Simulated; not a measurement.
# Migration path: V_F in KPF₆

An F vacancy in KPF₆ (R3̄), in a supercell of 64 atoms with charge +1. A path for an F atom between two relaxed sites was found by the nudged elastic band method with three images, the highest of which climbs to the saddle (PBEsol). Points are images; the line only guides the eye.

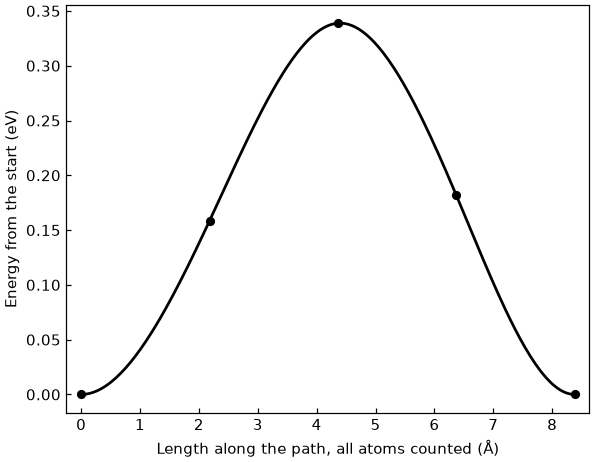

The barrier is 0.34 eV, the same both ways to within 0.01 eV. At the highest image the moving F atom is 1.89 Å from its nearest neighbour, a P atom, against 1.63 Å at the start. With an assumed attempt frequency of 10¹³ per second, that means about 2.0 × 10⁷ hops per second at 300 K. No image-charge correction is applied; it largely cancels along a path at fixed charge. The host's structure is taken as given; whether KPF₆ has it at room conditions isn't tested.

Values given without a source come from calculations.

Measured cost: 12 min on 8 threads of Arm Neoverse V2, shared host (nudged elastic band, PBEsol, K8P8F47, 63 atoms, charge +1, k-mesh 1×1×1, cutoff 420 eV).
